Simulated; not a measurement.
# SrO (Fm-3m):V_O, thermodynamic levels from a 54-atom cell

Aim: at which Fermi levels does V_O in SrO (Fm-3m) change its charge? The model is a cell of 54 host atoms with 1 O taken out.

Calculated with an electronic-structure code; place-levels on r2SCAN runs: charge-transition levels and formation energies with image-charge correction and potential alignment at the atomic sites; PAW set soft_1.

## Step 1: Starting point

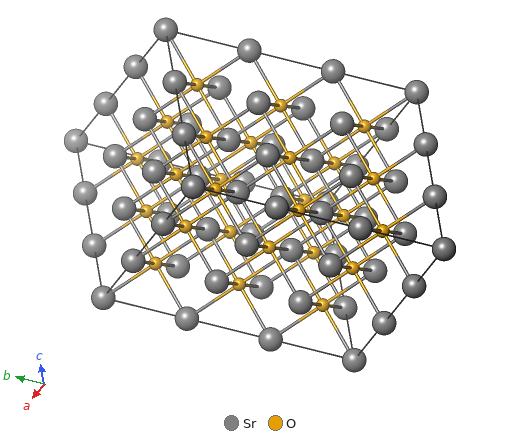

The cell as given, from a free direction (strontium grey, oxygen orange). Bonds to atoms that aren't drawn are left out. Some periodic images of atoms are drawn too.

The cell holds 53 atoms: 27 Sr and 26 O. Its edges and angles: a = 10.618 Å, b = 10.618 Å, c = 10.618 Å, α = 60.0°, β = 60.0°, γ = 60.0°. It derives from SrO (space group Fm-3m). Nearest the centre at fractional (0.667, 0.667, 0.333): Sr27 at 2.50 Å, Sr31 at 2.50 Å, Sr43 at 2.50 Å, Sr33 at 2.50 Å, Sr49 at 2.50 Å, Sr45 at 2.50 Å, O36 at 3.54 Å, O48 at 3.54 Å.

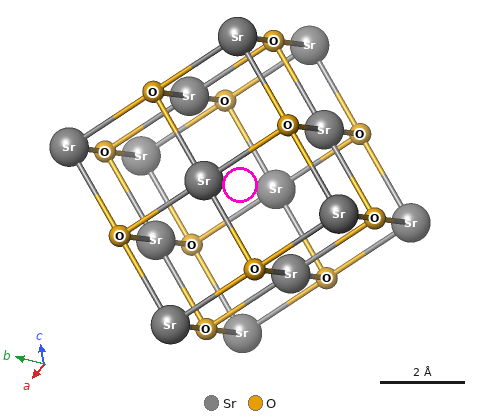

The atoms within 5 Å of the centre. A ring marks the centre wherever it is empty.

As a file:

```xyz
53
Lattice="0.0000 7.5082 7.5082 7.5082 0.0000 7.5082 7.5082 7.5082 0.0000" Properties=species:S:1:pos:R:3 pbc="T T T"
Sr    2.5027    2.5027    2.5027
O     0.0000    0.0000    0.0000
Sr    5.0055    5.0055    2.5027
O     2.5027    2.5027    0.0000
Sr    7.5082    7.5082    2.5027
O     5.0055    5.0055    0.0000
Sr    5.0055    2.5027    5.0055
O     2.5027    0.0000    2.5027
Sr    7.5082    5.0055    5.0055
O     5.0055    2.5027    2.5027
Sr   10.0109    7.5082    5.0055
O     7.5082    5.0055    2.5027
Sr    7.5082    2.5027    7.5082
O     5.0055    0.0000    5.0055
Sr   10.0109    5.0055    7.5082
O     7.5082    2.5027    5.0055
Sr   12.5137    7.5082    7.5082
O    10.0109    5.0055    5.0055
Sr    2.5027    5.0055    5.0055
O     0.0000    2.5027    2.5027
Sr    5.0055    7.5082    5.0055
O     2.5027    5.0055    2.5027
Sr    7.5082   10.0109    5.0055
O     5.0055    7.5082    2.5027
Sr    5.0055    5.0055    7.5082
O     2.5027    2.5027    5.0055
Sr    7.5082    7.5082    7.5082
O     5.0055    5.0055    5.0055
Sr   10.0109   10.0109    7.5082
O     7.5082    7.5082    5.0055
Sr    7.5082    5.0055   10.0109
O     5.0055    2.5027    7.5082
Sr   10.0109    7.5082   10.0109
O     7.5082    5.0055    7.5082
Sr   12.5137   10.0109   10.0109
O    10.0109    7.5082    7.5082
Sr    2.5027    7.5082    7.5082
O     0.0000    5.0055    5.0055
Sr    5.0055   10.0109    7.5082
O     2.5027    7.5082    5.0055
Sr    7.5082   12.5137    7.5082
O     5.0055   10.0109    5.0055
Sr    5.0055    7.5082   10.0109
O     2.5027    5.0055    7.5082
Sr    7.5082   10.0109   10.0109
O     5.0055    7.5082    7.5082
Sr   10.0109   12.5137   10.0109
O     7.5082   10.0109    7.5082
Sr    7.5082    7.5082   12.5137
O     5.0055    5.0055   10.0109
Sr   10.0109   10.0109   12.5137
Sr   12.5137   12.5137   12.5137
O    10.0109   10.0109   10.0109
```

The host's dielectric constants go in as inputs: 3.86 for the electrons alone, 21.43 with the ions, computed on the host (DFPT, PBEsol, on the r2SCAN cell), and a cell off the functional's own equilibrium shifts the ionic part.

The relaxed host is scaled by −3.0 % along all axes; the dielectric constants are those of the unstrained host.

The cell's shortest repeat is 10.6 Å.

## Step 2: The runs of each charge state

A transition level is the Fermi level at which two charge states cost the same, so each charge needs its own total energy, at its own relaxed structure.

Each atom starts 0.05 Å or so off its site in a random direction: a symmetric start keeps its symmetry, and would miss off-centre moves and Jahn–Teller distortions. Forces are taken at one point at (¼, ¼, ¼). The cell holds 1 electron more than the neutral one, with a uniform background that keeps it neutral on the whole. The electron count is odd, so at least one spin is unpaired; this run locks the moment at 1 μB.

The sampling was tested on the host first: at the k-points planned (1x1x1 shifted 0.25 0.25 0.25) its energy lies 0.004 eV an atom from the dense-mesh value, under the bound of 0.02 eV set for this test; that bounds the host's error, not the defect's.

One state's input; the others differ in charge, spin, start and seed, and in occupations where the table says so.

Input file qm1_M1.relax/input.yaml:

```yaml
crystal:
  lattice:
    - [0.0, 2.5027319, 2.5027319]
    - [2.5027319, 0.0, 2.5027319]
    - [2.5027319, 2.5027319, 0.0]
  atoms:
    - { symbol: Sr, position: [0.5, 0.5, 0.5] }
    - { symbol: O, position: [0.0, 0.0, 0.0] }
  supercell: [3, 3, 3]
  defects: [{ vacancy: 51 }]
total_charge: -1
basis:
  ecutwfc: 500
  xc_grid: 2
hamiltonian:
  xc: r2scan
  pseudopotentials: { kind: paw, paw: { folder: soft_1 } }
kpoints:
  mp_grid: { grid: [1, 1, 1], shift: [0.25, 0.25, 0.25] }
magnetization:
  spin_polarized: true
  initial_magnetization: 1
  spin_locking: { lock_magnetization: hard }
scf:
  occupations: { method: fixed }
  max_iter: 60
output:
  forces: true
  charged_corrections: { epsilon: 3.86, static_epsilon: 21.43 }
relax:
  f_tol: 0.02
  max_steps: 80
  random_displacement: { amplitude: 0.05, seed: 1545 }
checkpoint:
  write: "../qm1_M1.relax.run"
  compress: false
  write_wavefunctions: true
  write_every: 100000
```

Launch:

```console
$ dft run input.yaml --threads 4 --pin off --max-ram 15073MiB --backend cpu --events-out ev --progress --plain --runs-dir out
```

The relaxed structure is kept and the sampling changed to a 2×2×2 shifted mesh.

The run of this state that the levels use, under r2SCAN:

Input file qm1_M1.point/input.yaml:

```yaml
crystal:
  checkpoint: "../qm1_M1.relax.run"
  host: checkpoint
total_charge: -1
basis:
  ecutwfc: 500
  xc_grid: 2
hamiltonian:
  xc: r2scan
  pseudopotentials: { kind: paw, paw: { folder: soft_1 } }
kpoints:
  mp_grid: { grid: [2, 2, 2], shift: [0.5, 0.5, 0.5] }
magnetization:
  spin_polarized: true
  initial_magnetization: 1
  spin_locking: { lock_magnetization: hard }
scf:
  occupations: { method: fermi_dirac, width: 0.01 }
  max_iter: 60
output:
  forces: true
  eigenvalues: true
  charged_corrections:
    epsilon: 3.86
    static_epsilon: 21.43
    defect_position: [0.666667, 0.666667, 0.333333]
  eigenstates: { localisation: true }
  populations: true
  efg: {}
  band_densities: [{ bands: [v1, v1] }, { bands: [c1, c1] }]
  write_density: true
  write_potential: true
  volumetric_format: npy
  elf: true
checkpoint:
  read: "../qm1_M1.relax.run"
  write: "../qm1_M1.point.run"
  compress: false
  write_wavefunctions: false
  write_every: 100000
```

Relaxations under r2SCAN at one point at (¼, ¼, ¼); times on 4 threads of Arm Neoverse V2, shared host:

```csv
charge,moment (μB),occupations,outcome,steps,largest displacement against the far atoms (Å),time
−1,1,fixed,converged,5,0.05,3.5 min
0,0,fixed,converged,5,0.04,87 s
+1,1,fixed,converged,5,0.08,2.7 min
+2,0,fixed,converged,5,0.14,82 s
0,2,fixed,converged,4,0.08,3.5 min
```

Single points under r2SCAN at a 2×2×2 shifted mesh; times on 4 threads of Arm Neoverse V2, shared host:

```csv
charge,moment (μB),occupations,outcome,time
−1,1,fermi-dirac,converged,4.2 min
0,0,fermi-dirac,converged,97 s
+1,1,fermi-dirac,converged,3.5 min
+2,0,fermi-dirac,converged,91 s
0,2,fermi-dirac,converged,4.2 min
```

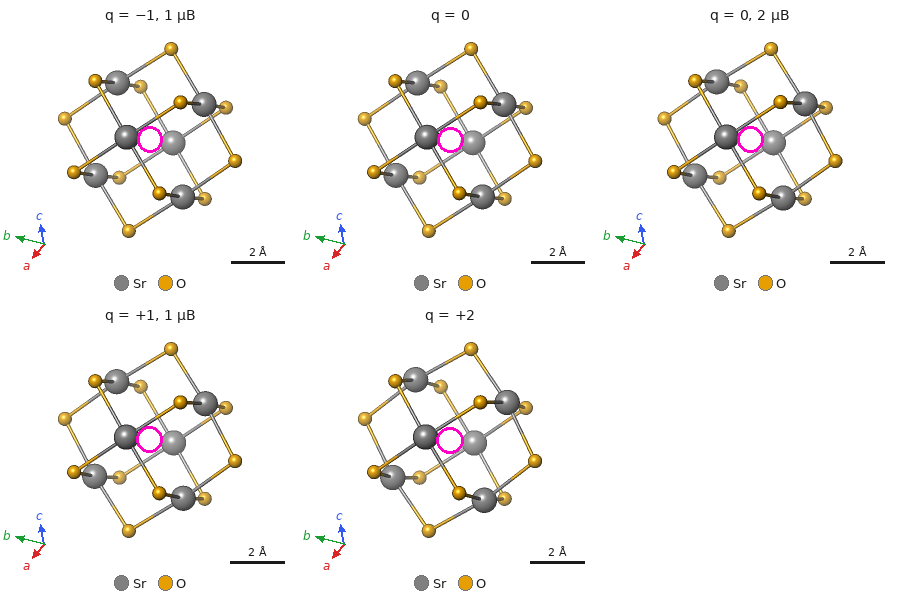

The structures near the centre after relaxation with r2SCAN, by charge. A ring marks the centre wherever it is empty.

Distances (Å) from the ideal centre to the nearest atoms after relaxation with r2SCAN:

```csv
charge,moment (μB),1.,2.,3.,4.,5.,6.
−1,1,Sr 2.55,Sr 2.55,Sr 2.55,Sr 2.55,Sr 2.55,Sr 2.55
0,0,Sr 2.54,Sr 2.54,Sr 2.54,Sr 2.54,Sr 2.55,Sr 2.55
0,2,Sr 2.57,Sr 2.58,Sr 2.58,Sr 2.58,Sr 2.58,Sr 2.58
+1,1,Sr 2.58,Sr 2.58,Sr 2.58,Sr 2.58,Sr 2.59,Sr 2.59
+2,0,Sr 2.64,Sr 2.64,Sr 2.65,Sr 2.65,Sr 2.65,Sr 2.65
```

## Step 3: Levels against the band edges, r2SCAN

A charged cell interacts with its images and the background, and its potential has another zero than the host's. place-levels removes the first by a point-charge model, screened by the static dielectric constant since the ions have relaxed around the charge, and the second by comparing potentials at atoms far from the defect.

The host is a run of the defect-free crystal in the same cutoffs, grids and k-points, so that basis and sampling errors cancel in part in the differences. Its band edges come from a run of the primitive cell that searches the zone for them. Chemical potentials are energies per atom of O (O2 molecule), run with the same functional and cutoff.

Input file levels.point.yaml:

```yaml
host:
  run: host.point.run
  levels_from: { run: edges.point.run }
states: [qm1_M1.point.run, q0.point.run, qp1_M1.point.run, qp2.point.run, q0_M2.point.run]
geometry_from:
  qm1_M1.point.run: qm1_M1.relax.run
  q0.point.run: q0.relax.run
  qp1_M1.point.run: qp1_M1.relax.run
  qp2.point.run: qp2.relax.run
  q0_M2.point.run: q0_M2.relax.run
chemical_potentials:
  O:
    energy: -565.989614
    dataset: <sha256 of the dataset>
epsilon: 3.86
static_epsilon: 21.43
vertical:
  - { from: qm1_M1.point.run, to: qm1_M1.point_neutral.run }
  - { from: qp1_M1.point.run, to: qp1_M1.point_neutral.run }
  - { from: qp2.point.run, to: qp2.point_neutral.run }
```

Launch:

```console
$ dft place-levels levels.point.yaml -- --threads 4 --pin off --max-ram 15073MiB
```

Numbers of over 12 decimals in the logs are rounded to 6 here.

Output:

```text
[... repeated set-up lines and file paths are left out, and long positions are rounded to six places ...]
(+2/+1) 1.617 eV above the valence edge, 2.128 eV under the conduction edge
(+1/0) 3.522 eV above the valence edge, 0.223 eV under the conduction edge
(0/-1) 3.780 eV above the valence edge (+4.123 eV without the band-filling correction), in the conduction band
formation energy of charge +2: +2.149 eV with the Fermi level at the valence edge
formation energy of charge +1: +3.766 eV with the Fermi level at the valence edge
formation energy of charge 0: +7.288 eV with the Fermi level at the valence edge
formation energy of charge -1: +11.068 eV with the Fermi level at the valence edge
vertical -1 to 0: no energy, since no alignment is typed
  the change from vertical[0].from (qm1_M1.point.run) to vertical[0].to (qm1_M1.point_neutral.run): by its potential at epsilon 3.86 it is spread over the cell along a vector, with an rms radius of about 7.3 Å (4.2 4.2 4.2 Å across the planes of the cell's [...]
vertical +1 to 0: no energy, since no alignment is typed
  the change from vertical[1].from (qp1_M1.point.run) to vertical[1].to (qp1_M1.point_neutral.run): by its potential at epsilon 3.86 it stands at 0.667 0.666 0.333, with an rms radius of about 1.7 Å (1.0 1.0 1.0 Å across the planes of the cell's vectors); [...]
vertical +2 to 0: no energy, since no alignment is typed
  the change from vertical[2].from (qp2.point.run) to vertical[2].to (qp2.point_neutral.run): by its potential at epsilon 3.86 it stands at 0.666 0.667 0.333, with an rms radius of about 2.2 Å (1.3 1.3 1.3 Å across the planes of the cell's vectors); [...]
  edges by r2scan of host.levels_from (edges.point.run), its mesh sampled to repeats of 35.39 Å (the valence edge +0.092 eV and the conduction edge -0.249 eV from those of the host's own run), gap 3.745 eV; the host is sampled to repeats of 21.24 Å
  the defect's cells are sampled to repeats of 21.24 Å, like sampling
  charge +2: -110877.4755 eV with its correction of +0.359 eV, at epsilon 21.43, aligned at sites: -0.0257 eV, mean over 21 atomic sites at or beyond 5.31 Å from the defect at [0.6667, 0.6667, 0.3333], with -0.000000 for the charge's moments and without [...]
  charge +1: -110867.3056 eV with its correction of +0.047 eV, at epsilon 21.43, aligned at sites: -0.0559 eV, mean over 21 atomic sites at or beyond 5.31 Å from the defect at [0.6667, 0.6667, 0.3333], with +0.000000 for the charge's moments and without [...]
  charge 0: +0.000 eV for its dipole among its images, +0.000 omitted
  charge -1: -110842.5550 eV with its correction of +0.177 eV, at epsilon 21.43, aligned at sites: -0.0743 eV, mean over 21 atomic sites at or beyond 5.31 Å from the defect at [0.6667, 0.6667, 0.3333], with +0.000000 for the charge's moments and without [...]
  states[0] (qm1_M1.point.run): levels filled in part (TS 0.003 eV): its energy is of no whole electron's
  charge 0: states[4] (q0_M2.point.run) stands 0.407 eV higher, with a moment of 2.00 μB against 0.00
  states[4] (q0_M2.point.run): levels filled in part (TS 0.003 eV): its energy is of no whole electron's
  of states[3] (qp2.point.run): it parts from the run that its charge is read beside by 2 carriers, of which the mean alone is read, by its potential at epsilon 3.86, taken for that of held ions (one typed too small widens it): that is narrow, but one of them [...]
  of states[2] (qp1_M1.point.run): its alignment with the host at atomic sites is doubtful: the cell is too small to show whether the defect's potential has decayed: take a larger one; stability_check_not_made
  of states[1] (q0.point.run): its alignment with the host at atomic sites is doubtful: the cell is too small to show whether the defect's potential has decayed: take a larger one
  of states[0] (qm1_M1.point.run): it parts from the run at its places by a charge that spreads by about 4.2 Å along one vector (1.5 Å or more is wide), by its potential at epsilon 3.86, taken for that of held ions (one typed too small widens it), where the [...]
  of states[4] (q0_M2.point.run): its alignment with the host at atomic sites is doubtful: the cell is too small to show whether the defect's potential has decayed: take a larger one; [...]
  vertical[0].from (qm1_M1.point.run): levels filled in part (TS 0.003 eV): its energy is of no whole electron's
  of vertical[0].from (qm1_M1.point.run): its moments are held at its close (magnetization.spin_locking), by a field of 0.107 eV a Bohr magneton, and its energy and levels are of the state that this holds: a run that lets them go can end lower; [...]
  of vertical[1].from (qp1_M1.point.run): stability_check_not_made
  vertical[1].to (qp1_M1.point_neutral.run): levels filled in part (TS 0.003 eV): its energy is of no whole electron's
  of vertical[2].from (qp2.point.run): it parts from the run that its charge is read beside by 2 carriers, of which the mean alone is read, by its potential at epsilon 3.86, taken for that of held ions (one typed too small widens it): that is narrow, but one [...]
  vertical[2].to (qp2.point_neutral.run): levels filled in part (TS 0.016 eV): its energy is of no whole electron's
```

It took 0.46 s on 4 threads of Arm Neoverse V2, shared host.

Levels between the charges placed, in eV above the valence top:

```csv
,gap (eV),(+2/+1),(+1/0),(0/−1)
r2SCAN,3.74,1.62,3.52,3.78
```

Corrections by state:

```csv
charge,moment (μB),image terms and alignment (eV),band filling (eV),ε used,"over the lowest of its charge, as the program ranks them, band filling apart (eV)"
+2,0.0,0.359,-,21.43,0.000
+1,1.0,0.047,-,21.43,0.000
0,0.0,0.000,-,-,0.000
−1,1.0,0.177,-0.343,21.43,0.000
0,2.0,0.000,-,-,0.407
```

The charged structures listed were also run neutral, and place-levels reads from each pair, by the potential or the spins, how wide the charge is by which they differ; that can be the carrier of either run.

```csv
charge,rms radius (Å),spread where it is widest against the cell (Å),wide from (Å),reading
+2,2.2,1.28,1.50,narrow
+1,1.7,1.00,1.50,narrow
−1,7.3,4.19,1.50,wide
```

The neutral runs of these pairs need not share the spin of the lowest neutral state, and very wide values only mean spread over the cell.

From the program's caveats on the states, each cut to its opening words:

- charge +2: it parts from the run that its charge is read beside by 2 carriers, of which the mean alone is read, by its potential at epsilon 3.86, taken for that of held [...]
- charge +2, +1 (1 μB), 0, −1 (1 μB), 0 (2 μB): its alignment with the host at atomic sites is doubtful: the cell is too small to show whether the defect's potential has decayed: take a larger one
- charge +1 (1 μB), −1 (1 μB), 0 (2 μB): flagged: stability check not made
- charge −1 (1 μB): it parts from the run at its places by a charge that spreads by about 4.2 Å along one vector (1.5 Å or more is wide), by its potential at epsilon 3.86, taken [...]
- charge −1 (1 μB): a band-filling correction moves a carrier to the host's band edge, which changes its energy by -0.343 eV
- charge −1 (1 μB): its moments are held at its close (magnetization.spin_locking), by a field of 0.107 eV a Bohr magneton, and its energy and levels are of the state that this [...]
- charge 0 (2 μB): its moments are held at its close (magnetization.spin_locking), by a field of 0.283 eV a Bohr magneton, and its energy and levels are of the state that this [...]

The host's formation energy from the elements is -2.930 eV per atom at this strain; it sets how far the chemical potentials can move.

Limit set by the element alone; other compounds of these elements are not counted. Chemical potentials from the elements' reference states: O 0.00 eV, Sr -5.86 eV. Formation energies (O-rich), with the Fermi level at the valence top and at the conduction bottom (gap 3.74 eV):

```csv
charge,at valence top (eV),at conduction bottom (eV),correction included (eV)
+2,2.15,9.64,0.36
+1,3.77,7.51,0.05
0,7.29,7.29,0.00
−1,11.07,7.32,-0.17
```

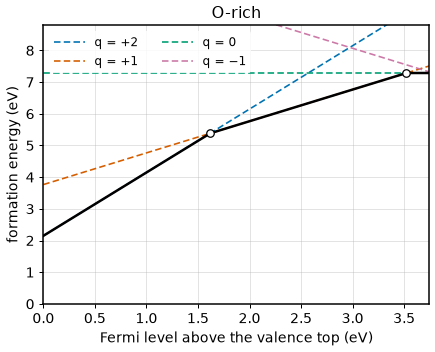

Formation energy against Fermi level; the thick line follows the lowest charge state and circles mark the transition levels.

Limit set by the element alone; other compounds of these elements are not counted. Chemical potentials from the elements' reference states: Sr 0.00 eV, O -5.86 eV. Formation energy by charge state (Sr-rich; gap 3.74 eV):

```csv
charge,at valence top (eV),at conduction bottom (eV),correction included (eV)
+2,-3.71,3.78,0.36
+1,-2.09,1.65,0.05
0,1.43,1.43,0.00
−1,5.21,1.46,-0.17
```

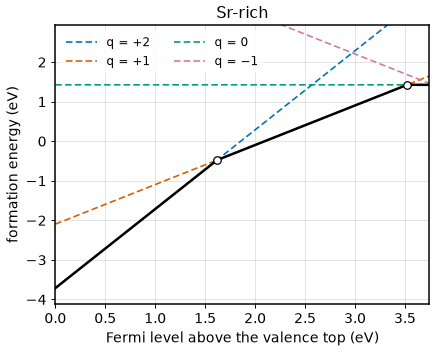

Formation energy against Fermi level; the thick line follows the lowest charge state and circles mark the transition levels.

## Step 4: The same at the relaxations' own k-points

The relaxations' own energies give the levels at their sampling, for comparison.

Input file levels.relax_mesh.yaml:

```yaml
host:
  run: host.relax.run
  levels_from: { run: edges.relax.run }
states: [qm1_M1.relax.run, q0.relax.run, qp1_M1.relax.run, qp2.relax.run, q0_M2.relax.run]
chemical_potentials:
  O:
    energy: -565.989614
    dataset: <sha256 of the dataset>
```

Launch:

```console
$ dft place-levels levels.relax_mesh.yaml -- --threads 4 --pin off --max-ram 15073MiB
```

Output:

```text
(+2/+1) 1.590 eV above the valence edge, 2.155 eV under the conduction edge
(+1/0) 3.460 eV above the valence edge, 0.285 eV under the conduction edge
[...]
formation energy of charge +2: +2.124 eV with the Fermi level at the valence edge
formation energy of charge +1: +3.714 eV with the Fermi level at the valence edge
formation energy of charge 0: +7.174 eV with the Fermi level at the valence edge
formation energy of charge -1: +10.963 eV with the Fermi level at the valence edge
  edges by r2scan of host.levels_from (edges.relax.run), its mesh sampled to repeats of 35.39 Å (the valence edge +0.091 eV and the conduction edge -0.522 eV from those of the host's own run), gap 3.745 eV; the host is sampled to repeats of 10.62 Å
[... the lines on each state left out ...]
```

Elapsed: 0.16 s, on 4 threads.

Levels between neighbouring charges, in eV above the valence top:

```csv
,gap (eV),(+2/+1),(+1/0),(0/−1)
"one point at (¼, ¼, ¼)",3.74,1.59,3.46,3.79
a 2×2×2 shifted mesh,3.74,1.62,3.52,3.78
```

Going from one point at (¼, ¼, ¼) to a 2×2×2 shifted mesh moves the levels that carry no band-filling term by up to 0.06 eV and formation energies against the elements by up to 0.11 eV; band-filling terms, which differ between samplings, are in these energies.

## Step 5: Results

```yaml
gap_of_the_host: 3.74 eV (r2SCAN)
level_plus_2_plus_1: 1.62 eV above the valence top
level_plus_1_over_0: 3.52 eV above the valence top
level_0_minus_1: 3.78 eV above the valence top, past the conduction bottom (4.12 eV above the valence top without the band-filling term)
lowest_of_the_charges_placed_just_above_the_valence_top_0p02_ev: +2
lowest_of_the_charges_placed_just_below_the_conduction_bottom_0p02_ev: 0
lowest_formation_energy_at_mid_gap_of_the_charges_run_o_rich: 5.64 eV
lowest_formation_energy_at_mid_gap_of_the_charges_run_sr_rich: -0.22 eV
```

What this shows: Of the charges placed (−1, 0, +1 and +2), the lowest changes at 1.62 eV (+2/+1) and 3.52 eV (+1/0) above the valence top, in a gap of 3.74 eV. Charges above +2 were not placed, so these runs say nothing of levels that involve them. States placed: +2 at 0 μB; +1 at 1 μB; 0 at 0 μB and 2 μB; −1 at 1 μB. Other spin states or structures, where not listed, weren't placed. The program finds carriers beyond a band edge of the host and adds a band-filling term at charge −1 (-0.34 eV); steps to such a charge show no bound level, and a defect level inside a band would be read the same way. Going from one point at (¼, ¼, ¼) to a 2×2×2 shifted mesh moves the levels that carry no band-filling term by up to 0.06 eV and formation energies against the elements by up to 0.11 eV; band-filling terms, which differ between samplings, are in these energies. The program doubts the alignment of potentials for at least one state, a sign that the cell is small. Keep in mind: r2SCAN makes the gap too small and tends to spread out bound carriers; where a gas molecule sets a chemical potential or the host's formation energy, its binding is uncorrected; force components of up to 0.11 eV/Å remain in a run at the final settings.

[Logs are printed without paths, hosts, clocks, repeated set-up lines and the standing remarks that a program may print on its own settings, such as how far it seeks lower states.]

[Hosts, paths, dates, database ids (printed as entryN), source tags and the programs' standing remarks are cut or masked in the printed files.]

[Where a table of states has a column of steps, it counts the stored structures, which are thinned; the runs took as many ionic steps or more.]

[A defect's name tells the site on which it was built; relaxed atoms can leave that site.]

[For some hosts the program warned that the k-mesh of the response run may be too coarse for force constants and the static dielectric constant; such warnings are not shown here.]
